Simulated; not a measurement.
# InCo3N: a scan of the volume

Aim, for InCo3N: follow energy and moments against volume.

Computed with an electronic-structure code (DFT PBE, scalar-relativistic, plane waves, PAW, unless a step's input says otherwise).

3 further runs of the same task are left out: 3 that didn't finish.

### 1 The system as given

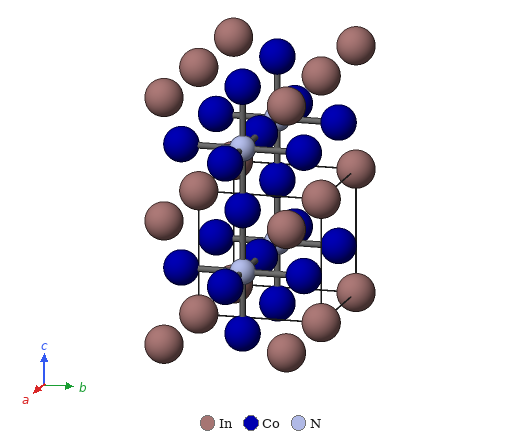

The starting structure, seen slightly off an axis (indium brown, cobalt blue, nitrogen light blue). 2×1×2 cells are drawn. Atoms on the faces are drawn again on the opposite ones.

As a file:

```xyz
5
Lattice="3.8271 0.0000 0.0000 0.0000 3.8271 0.0000 0.0000 0.0000 3.8271" Properties=species:S:1:pos:R:3 pbc="T T T"
In    0.0000    0.0000    0.0000
Co    1.9136    1.9136    0.0000
Co    1.9136    0.0000    1.9136
Co    0.0000    1.9136    1.9136
N     1.9136    1.9136    1.9136
```

Source of the structure: the Materials Project (structure only). It is taken as it stands there.

### 2 The base input

File input.yaml:

```yaml
crystal:
  lattice:
    - [3.8271013967, 0.0, 0.0]
    - [0.0, 3.8271013967, 0.0]
    - [0.0, 0.0, 3.8271013967]
  atoms:
    - { symbol: In, position: [0.0, 0.0, 0.0] }
    - { symbol: Co, position: [0.5, 0.5, 0.0], spin: 0.95 }
    - { symbol: Co, position: [0.5, 0.0, 0.5], spin: 0.95 }
    - { symbol: Co, position: [0.0, 0.5, 0.5], spin: 0.95 }
    - { symbol: "N", position: [0.5, 0.5, 0.5], spin: 0.12 }
basis:
  ecutwfc: 420
kpoints:
  mp_grid: { grid: [10, 10, 10] }
hamiltonian:
  xc: pbe
scf:
  occupations: { method: gaussian, width: 0.1 }
output:
  forces: true
  stress: true
  eigenvalues: true
  populations: true
magnetization:
  spin_polarized: true
```

Its results, from an earlier run: -4272.0837 eV/atom at zero smearing, pressure 3.45 GPa, largest force 0.000 eV/Å, no gap on the mesh, site moments Co +0.90 (×3), N +0.11 μB, in 12 SCF cycles and 27 s.

### 3 V/V0 = 0.8, start: ferromagnetic

File input.yaml:

```yaml
crystal:
  lattice:
    - [3.5527662216, 0.0, 0.0]
    - [0.0, 3.5527662216, 0.0]
    - [0.0, 0.0, 3.5527662216]
  atoms:
    - { symbol: In, position: [0.0, 0.0, 0.0] }
    - { symbol: Co, position: [0.5, 0.5, 0.0], spin: 3.0 }
    - { symbol: Co, position: [0.5, 0.0, 0.5], spin: 3.0 }
    - { symbol: Co, position: [0.0, 0.5, 0.5], spin: 3.0 }
    - { symbol: "N", position: [0.5, 0.5, 0.5] }
basis:
  ecutwfc: 420
kpoints:
  mp_grid: { grid: [10, 10, 10] }
hamiltonian:
  xc: pbe
scf:
  occupations: { method: gaussian, width: 0.1 }
  lower_state_search: "off"
output:
  forces: true
  stress: true
  eigenvalues: true
  populations: true
  write_density: true
  write_potential: true
  elf: true
  volumetric_format: npy
magnetization:
  spin_polarized: true
```

The run is started by

```sh
$ dft run input.yaml --threads 1 --pin off --max-ram 2560MiB --backend cpu --events-out ev --progress --plain --runs-dir out
```

Standard output (excerpt; [...] marks lines left out):

```text
Warning: RAYON_NUM_THREADS=1 ignored (pool sized by the plan → 1); use --threads N
[...]
Pseudopotentials: kind: paw
Pseudopotential: In, paw, valence charge 13, recommended cutoff 420 eV (normal), In.paw
Pseudopotential: Co, paw, valence charge 17, recommended cutoff 420 eV (normal), Co.paw
Pseudopotential: N, paw, valence charge 5, recommended cutoff 420 eV (normal), N.paw
Functional definition: PBE
[...]
Crystal: 5 atoms, lattice volume = 44.844 Å³
Basis set: ecut = 420 eV, 895 PW (Γ), exchange–correlation on 48×48×48 points (8 copies of the dense FFT grid, shifted against one another)
Bands: 47, of which v1, the nominal top of the filled ones, is band 35 counted from 1 (34 counted from 0)
Symmetry: 48 space group operations
[...]
  atom   1  In    -0.00000000    -0.00000000     0.00000000
  atom   2  Co     0.00000000     0.00000000     0.00000000
  atom   3  Co     0.00000000    -0.00000000    -0.00000000
  atom   4  Co     0.00000000     0.00000000    -0.00000000
  atom   5  N      0.00000000    -0.00000000    -0.00000000
[...]
--- Stress (GPa, compression-positive) ---
       82.537216      -0.000000       0.000000
       -0.000000      82.537216       0.000000
        0.000000       0.000000      82.537216
  P = ⅓ Tr σ = 82.5372 GPa (825.372 kbar)
--- Band table (eV; the first three rows and the last of 112) ---
[...]
--- Löwdin populations: 5 sites ---
  site symbol       q [e]    m [muB]
     0     In     13.5222    -0.0253
     1     Co     16.4904     0.5559
     2     Co     16.4904     0.5559
     3     Co     16.4904     0.5559
     4      N      5.6365     0.1125
  spilling = 0.005364 (of n_electrons = 69.000000)
```

Wall time 25 s (1 thread of Arm Neoverse V2, shared host); peak memory 0.44 GiB.

Per atom:

| atom | moment in the atom's sphere (μB) | Löwdin electrons |
| --- | --- | --- |
| In1 | -0.02 | 13.52 |
| Co2 | 0.53 | 16.49 |
| Co3 | 0.53 | 16.49 |
| Co4 | 0.53 | 16.49 |
| N5 | 0.07 | 5.64 |

The Löwdin counts miss 0.37 of the 69 electrons, which the atomic orbitals do not span, so they are no charges.

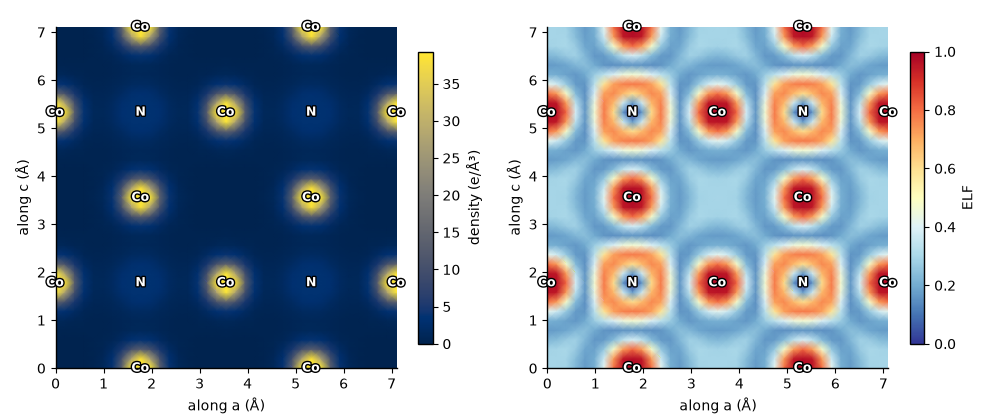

Density (left) and ELF (right) in a lattice plane of the grid's cell (edges 3.55 and 3.55 Å, at 0.500 of the third edge), which holds Co and N. Only atoms in the plane are labelled; the density scale stops at 39.34 e/Å³. Both are smooth fields of the valence electrons: close to the nuclei they are not physical.

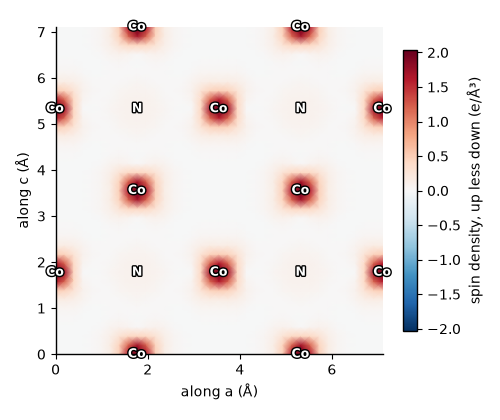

Spin density in a lattice plane of the grid's cell (edges 3.55 and 3.55 Å, at 0.500 of the third edge), which holds Co and N.

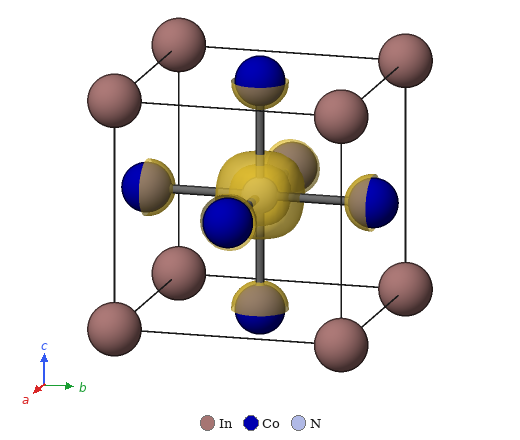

Surface of ELF = 0.72, drawn in one cell.

Maxima of ELF outside the ion cores: 0.78 in the shell around N, 0.6 Å from N.

Read-out: -4271.5856 eV/atom at zero smearing, pressure 82.54 GPa and no gap on the mesh. Site moments in spheres: Co +0.53 (×3), N +0.07 μB; cell moment 1.72 μB.

### 4 V/V0 = 0.86, start: ferromagnetic

Changes to input.yaml since step 3:

```diff
@@ -2,5 +2,5 @@
   lattice:
-    - [3.5527662216, 0.0, 0.0]
-    - [0.0, 3.5527662216, 0.0]
-    - [0.0, 0.0, 3.5527662216]
+    - [3.6394530326, 0.0, 0.0]
+    - [0.0, 3.6394530326, 0.0]
+    - [0.0, 0.0, 3.6394530326]
   atoms:
@@ -25,6 +25,2 @@
   populations: true
-  write_density: true
-  write_potential: true
-  elf: true
-  volumetric_format: npy
 magnetization:
```

The run is started by

```sh
$ dft run input.yaml --threads 1 --pin off --max-ram 2560MiB --backend cpu --events-out ev --progress --plain --runs-dir out
```

Standard output:

```text
Warning: RAYON_NUM_THREADS=1 ignored (pool sized by the plan → 1); use --threads N
Engine: dft, aarch64-unknown-linux-gnu
Pseudopotentials: kind: paw
Pseudopotential: In, paw, valence charge 13, recommended cutoff 420 eV (normal), In.paw
Pseudopotential: Co, paw, valence charge 17, recommended cutoff 420 eV (normal), Co.paw
Pseudopotential: N, paw, valence charge 5, recommended cutoff 420 eV (normal), N.paw
Functional definition: PBE
  parameter kappa = 0.804
  parameter beta = 0.06672455060314922
  exchange = pbe_x(kappa = kappa, mu = beta*pi^2/3)
  correlation = pbe_c(beta = beta)
Crystal: 5 atoms, lattice volume = 48.207 Å³
Basis set: ecut = 420 eV, 925 PW (Γ), exchange–correlation on 50×50×50 points (8 copies of the dense FFT grid, shifted against one another)
Bands: 47, of which v1, the nominal top of the filled ones, is band 35 counted from 1 (34 counted from 0)
Symmetry: 48 space group operations
Space group: Pm-3m (ITA 221), of the structure as read, at distance tolerance 3.6e-5 Å
Magnetic group: BNS 221.92 (UNI 1594), of the structure as read, at distance tolerance 3.6e-5 Å
k-points: 56 of 1000
Non-local potential: In, projectors of the file, l = 0: 2, l = 1: 2, l = 2: 2, l = 3: 2
Non-local potential: Co, projectors of the file, l = 0: 3, l = 1: 2, l = 2: 3, l = 3: 1
Non-local potential: N, projectors of the file, l = 0: 2, l = 1: 2, l = 2: 1
PAW form: soft (Blöchl's): semilocal exchange-correlation on the pseudo side does not see the compensation charge
PAW one-centre angular grid: In, 590 points (default); XC on 64 Gauss nodes
PAW one-centre angular grid: Co, 590 points (default); XC on 64 Gauss nodes
PAW one-centre angular grid: N, 110 points (default); XC on 64 Gauss nodes
Initial density: superposition of atomic densities (chi_scale 0.1, normalization cell, long waves kept (reshape's long-wave potential 0.01 eV rms))
Starting moments: Σ|m| = 9 μB on 3 of 5 sites
Initial wavefunctions: pseudopotential atomic-orbital guess
Functional: x = pbe(κ = 0.804, μ = 0.2195149727645171), c = pbe(β = 0.06672455060314922)
SCF iter   1: F=—  HF=-21358.704889 eV  |F-HF|=—  |Δ(HF+E_count)|=         —  Δρ=2.55e-1 (↑1.19e-1 ↓2.55e-1)  dr2=8.47e0  dr2_m=1.48e1  M=3.235 μB ∫|m|=3.916 μB  β_m=0.30  ethr=3.10e-3  ⟨swp⟩=6.3  Hψ=18820  notcnv=0  defer=52
preconditioner: auto → Kerker (q_TF=auto, 2.896 Å⁻¹)  [metal: Δε(μ)=0.043 eV  Ē_g=14.010 eV  σ=0.100 eV  W_gap=0.23  n_scr=18 (ndim 8)  ℏωp=35.9 eV  f_vac=0.000  D(μ)=2.05/eV (n_scr^D=18)]
spin=Collinear: Kerker preconditioning applied to the charge; magnetization (m = ρ↑ − ρ↓) channel mixes plain (no charge-response kernel on spin).
SCF iter   2: F=—  HF=-21357.471049 eV  |F-HF|=—  |Δ(HF+E_count)|=    1.23e0  Δρ=1.78e-1 (↑1.66e-1 ↓1.78e-1)  dr2=1.00e0  dr2_m=1.28e1  M=3.541 μB ∫|m|=4.270 μB  β_m=0.30  ethr=3.10e-3  ⟨swp⟩=2.5  Hψ=8930  notcnv=0  defer=562
Mixer restart at iter 2: flushing history
spin-set hold released at iteration 2 (the charge has settled, or the pull on large starting moments outlasts its swing): the magnetisation degrees of freedom join the quasi-Newton model from the next iteration; the mixer history was flushed
SCF iter   3: F=—  HF=-21358.213802 eV  |F-HF|=—  |Δ(HF+E_count)|=   7.43e-1  Δρ=1.39e-1 (↑1.31e-1 ↓1.39e-1)  dr2=6.29e-1  dr2_m=7.90e0  M=3.260 μB ∫|m|=3.948 μB  β_m=0.59  ethr=1.45e-3  ⟨swp⟩=2.0  Hψ=6881  notcnv=0  defer=562
SCF iter   4: F=—  HF=-21359.274295 eV  |F-HF|=—  |Δ(HF+E_count)|=    1.06e0  Δρ=2.22e-2 (↑2.22e-2 ↓6.74e-3)  dr2=1.11e-1  dr2_m=6.58e-2  M=2.492 μB ∫|m|=2.851 μB  β_m=0.74  ethr=9.11e-4  ⟨swp⟩=2.7  Hψ=8058  notcnv=0  defer=562
SCF iter   5: F=—  HF=-21359.299468 eV  |F-HF|=—  |Δ(HF+E_count)|=   2.52e-2  Δρ=1.48e-2 (↑2.53e-3 ↓1.48e-2)  dr2=5.45e-2  dr2_m=2.72e-2  M=2.293 μB ∫|m|=2.589 μB  β_m=0.68  ethr=1.60e-4  ⟨swp⟩=2.1  Hψ=9595  notcnv=0  defer=593
SCF iter   6: F=—  HF=-21359.292346 eV  |F-HF|=—  |Δ(HF+E_count)|=   7.12e-3  Δρ=7.10e-3 (↑7.10e-3 ↓2.47e-3)  dr2=1.94e-2  dr2_m=4.85e-3  M=2.262 μB ∫|m|=2.523 μB  β_m=0.74  ethr=7.89e-5  ⟨swp⟩=2.5  Hψ=9152  notcnv=0  defer=593
SCF iter   7: F=—  HF=-21359.292450 eV  |F-HF|=—  |Δ(HF+E_count)|=   1.04e-4  Δρ=2.23e-3 (↑9.52e-4 ↓2.23e-3)  dr2=5.07e-4  dr2_m=9.98e-4  M=2.162 μB ∫|m|=2.391 μB  β_m=0.87  ethr=2.81e-5  ⟨swp⟩=1.8  Hψ=7249  notcnv=0  defer=584
SCF iter   8: F=—  HF=-21359.293329 eV  |F-HF|=—  |Δ(HF+E_count)|=   8.79e-4  Δρ=1.66e-3 (↑4.77e-4 ↓1.66e-3)  dr2=7.52e-4  dr2_m=3.62e-4  M=2.129 μB ∫|m|=2.349 μB  β_m=0.94  ethr=7.35e-7  ⟨swp⟩=2.0  Hψ=7596  notcnv=0  defer=584
SCF iter   9: F=—  HF=-21359.293350 eV  |F-HF|=—  |Δ(HF+E_count)|=   2.15e-5  Δρ=3.28e-4 (↑3.28e-4 ↓1.45e-4)  dr2=3.14e-5  dr2_m=1.63e-5  M=2.111 μB ∫|m|=2.325 μB  β_m=0.97  ethr=7.35e-7  ⟨swp⟩=2.3  Hψ=7717  notcnv=0  defer=584
SCF iter  10: F=—  HF=-21359.293559 eV  |F-HF|=—  |Δ(HF+E_count)|=   2.09e-4  Δρ=1.49e-4 (↑1.49e-4 ↓1.16e-4)  dr2=2.10e-5  dr2_m=5.97e-7  M=2.105 μB ∫|m|=2.317 μB  β_m=0.98  ethr=4.55e-8  ⟨swp⟩=2.0  Hψ=6869  notcnv=0  defer=584
SCF iter  11: F=—  HF=-21359.293557 eV  |F-HF|=—  |Δ(HF+E_count)|=   2.68e-6  Δρ=2.08e-5 (↑2.08e-5 ↓1.91e-5)  dr2=5.09e-7  dr2_m=3.17e-8  M=2.103 μB ∫|m|=2.315 μB  β_m=0.90  ethr=3.04e-8  ⟨swp⟩=2.0  Hψ=5754  notcnv=0  defer=584
iter 12 met the thresholds in force, and the SCF goes on: an eigenvalue changes by 0.54 meV, over its tolerance of 0.50 meV (output.eigenvalues, Limitations)
SCF iter  12: F=-21359.293557 eV  HF=-21359.293557 eV  |F-HF|=3.17e-8  |Δ(HF+E_count)|=   1.32e-7  Δρ=8.36e-6 (↑5.02e-6 ↓8.36e-6)  dr2=5.74e-8  dr2_m=3.45e-9  M=2.103 μB ∫|m|=2.315 μB  β_m=0.95  ethr=1.45e-10  ⟨swp⟩=10.2  Hψ=24384  notcnv=0
SCF iter  13: F=-21359.293557 eV  HF=-21359.293557 eV  |F-HF|=2.83e-9  |Δ(HF+E_count)|=   9.16e-9  Δρ=2.01e-6 (↑2.01e-6 ↓1.80e-6)  dr2=5.18e-9  dr2_m=7.19e-10  M=2.102 μB ∫|m|=2.315 μB  ethr=8.32e-11  ⟨swp⟩=2.0  Hψ=14372  notcnv=0
SCF 1 converged in 13 iterations: F = -21359.293557 eV  dr2 = 5.18e-9
SCF converged after 13 iterations
an eigenvalue changed by more than its tolerance at an iteration that met the thresholds in force, so the SCF went on 1 time: the last check found none over its tolerance
Magnetization: 2.1025 μB (35.5512 up, 33.4488 down)
Absolute magnetization: 2.3130 μB (∫|ρ↑−ρ↓|, with the PAW one-centre terms)
Spin contamination: 0.0256 ħ² per cell (⟨S²⟩ above its minimum at these occupations)
Per-site moments (μB) at R_I (Å): [(-0.02142559400367447, 1.0615612916540795), (0.6543863936201948, 0.75063718797375), (0.6543863936201941, 0.75063718797375), (0.6543863936201942, 0.75063718797375), (0.08757587578986759, 0.75063718797375)]
Free energy (F): -21359.293557 eV
Harris-Foulkes:  -21359.293557 eV  (|F-HF|=2.83e-9)
Internal energy: -21359.277607 eV  (E = F + TS)
E sigma→0 (E₀):  -21359.285582 eV
Entropy (-TS):   -0.015949 eV (-3.190 meV/atom)
Fermi energy:    21.152010 eV
--- Per-component energies (eV) ---
  E_band       = -470.233160
  E_kinetic    = 1761.873981
  E_local      = -9649.567758  (includes V_loc(G=0)·N_el)
  E_nonlocal   = 1797.625881
  E_hartree    = 4117.983298
  E_xc         = -759.776173
  E_vxc        = -801.763544  (∫ρ·V_xc dr)
  E_paw        = -8842.760998  (= ΣΔE_a)
  E_vpaw       = -1814.370756  (= ΣTr[D̂ρ^β])
  E_aug_tail   = 0.000185  (compensation charges beyond the density's cutoff)
  E_ewald      = -9784.656023
  E_smearing   = -0.015949  (= −TS)
  E_closure    = -0.000000  (closes the sum)
  Σ components = -21359.293557   (vs F -21359.293557, Δ=0.00e0)
--- Forces (eV/Å), atoms counted from 1 ---
  atom   1  In    -0.00000000    -0.00000000     0.00000000
  atom   2  Co     0.00000000    -0.00000000     0.00000000
  atom   3  Co     0.00000000    -0.00000000    -0.00000000
  atom   4  Co     0.00000000    -0.00000000     0.00000000
  atom   5  N      0.00000000    -0.00000000    -0.00000000
  max |Σ_I F_I| component: 3.01e-28 eV/Å
--- Stress (GPa, compression-positive) ---
       48.623968       0.000000       0.000000
        0.000000      48.623968       0.000000
        0.000000       0.000000      48.623968
  P = ⅓ Tr σ = 48.6240 GPa (486.240 kbar)
--- Band table (eV; the first three rows and the last of 112) ---
  k-point 0 ↑: bands = ["-74.4561", "-74.4154", "-74.4154", "-38.3349", "-38.3349", "-38.3349", "-37.4983", "-37.4983", "-37.4983", "-37.4813", "-37.4813", "-37.4813", "2.1697", "6.0263", "6.0263", "6.1906", "6.1906", "6.1906", "11.0703", "14.9179", "14.9179", "14.9179", "16.8487", "16.8487", "16.8487", "17.5727", "17.5727", "19.4315", "19.4315", "19.7897", "19.7897", "19.7897", "20.3667", "20.3667", "20.3667", "20.7208", "23.3452", "23.8219", "23.8219", "23.8219", "27.8623", "27.8623", "32.4682", "32.4682", "32.4682", "33.2524", "37.3862"]
  k-point 1 ↑: bands = ["-74.4552", "-74.4163", "-74.4154", "-38.3345", "-38.3345", "-38.3343", "-37.4994", "-37.4981", "-37.4981", "-37.4819", "-37.4819", "-37.4815", "2.2267", "6.0325", "6.0488", "6.1904", "6.1904", "6.1928", "11.1288", "14.6237", "14.8516", "14.8516", "16.8549", "16.9113", "16.9113", "17.4985", "17.6366", "19.4282", "19.4463", "19.7152", "19.7152", "19.7703", "20.3657", "20.3657", "20.3669", "20.6675", "23.2312", "23.7218", "24.0303", "24.0303", "27.8830", "28.3831", "32.0622", "32.2455", "32.2455", "33.5765", "36.9103"]
  k-point 2 ↑: bands = ["-74.4526", "-74.4188", "-74.4155", "-38.3333", "-38.3333", "-38.3326", "-37.5024", "-37.4975", "-37.4975", "-37.4837", "-37.4837", "-37.4820", "2.3826", "6.0486", "6.1075", "6.1899", "6.1899", "6.1985", "11.2591", "14.0352", "14.6992", "14.6992", "16.8714", "17.0409", "17.0409", "17.1773", "17.8207", "19.3255", "19.4171", "19.5640", "19.5640", "19.7194", "20.3664", "20.3664", "20.3672", "20.5126", "23.1056", "23.6639", "24.5661", "24.5661", "27.9519", "29.5090", "31.1662", "31.6827", "31.6827", "34.4805", "36.5345"]
  k-point 55 ↓: bands = ["-73.5897", "-73.5897", "-73.5897", "-37.6141", "-37.3476", "-37.3476", "-36.7901", "-36.7901", "-36.7901", "-36.6428", "-36.6428", "-36.6428", "4.3764", "6.0022", "6.0022", "6.0022", "6.3949", "6.3949", "12.0151", "12.0151", "12.0151", "14.3356", "17.9900", "17.9900", "17.9900", "18.9292", "18.9292", "18.9292", "19.2207", "19.2207", "19.2207", "20.5386", "20.5386", "21.3747", "21.3747", "21.3747", "23.2609", "23.2609", "23.2609", "24.2985", "30.5827", "30.5827", "30.5827", "31.2000", "37.5406", "37.5406", "37.5406"]
--- Löwdin populations: 5 sites ---
  site symbol       q [e]    m [muB]
     0     In     13.5605    -0.0424
     1     Co     16.4606     0.6844
     2     Co     16.4606     0.6844
     3     Co     16.4606     0.6844
     4      N      5.6865     0.1320
  spilling = 0.005381 (of n_electrons = 69.000000)
```

It took 28 s on 1 thread of Arm Neoverse V2, shared host; peak memory 0.45 GiB.

Result: -4271.8571 eV/atom at zero smearing, pressure 48.62 GPa and no gap on the mesh. Site moments in spheres: Co +0.65 (×3), N +0.09 μB; cell moment 2.10 μB.

### 5 V/V0 = 0.92, start: ferromagnetic

Changes to input.yaml since step 4:

```diff
@@ -2,5 +2,5 @@
   lattice:
-    - [3.6394530326, 0.0, 0.0]
-    - [0.0, 3.6394530326, 0.0]
-    - [0.0, 0.0, 3.6394530326]
+    - [3.7221960552, 0.0, 0.0]
+    - [0.0, 3.7221960552, 0.0]
+    - [0.0, 0.0, 3.7221960552]
   atoms:
```

The run is started by

```sh
$ dft run input.yaml --threads 1 --pin off --max-ram 2560MiB --backend cpu --events-out ev --progress --plain --runs-dir out
```

Standard output (excerpt; [...] marks lines left out):

```text
[...]
SCF converged after 12 iterations
Magnetization: 2.4724 μB (35.7362 up, 33.2638 down)
Absolute magnetization: 2.7384 μB (∫|ρ↑−ρ↓|, with the PAW one-centre terms)
Spin contamination: 0.0342 ħ² per cell (⟨S²⟩ above its minimum at these occupations)
[...]
        0.000000      24.888528       0.000000
        0.000000       0.000000      24.888528
  P = ⅓ Tr σ = 24.8885 GPa (248.885 kbar)
--- Band table (eV; the first three rows and the last of 112) ---
[...]
--- Löwdin populations: 5 sites ---
  site symbol       q [e]    m [muB]
     0     In     13.5933    -0.0591
     1     Co     16.4331     0.8086
     2     Co     16.4331     0.8086
     3     Co     16.4331     0.8086
     4      N      5.7337     0.1540
  spilling = 0.005415 (of n_electrons = 69.000000)
```

Wall time 24 s (1 thread of Arm Neoverse V2, shared host); peak memory 0.46 GiB.

Result: -4272.0084 eV/atom at zero smearing, pressure 24.89 GPa and no gap on the mesh. Site moments in spheres: Co +0.78 (×3), N +0.10 μB; cell moment 2.47 μB.

(Part 1 of 3 ends here.)
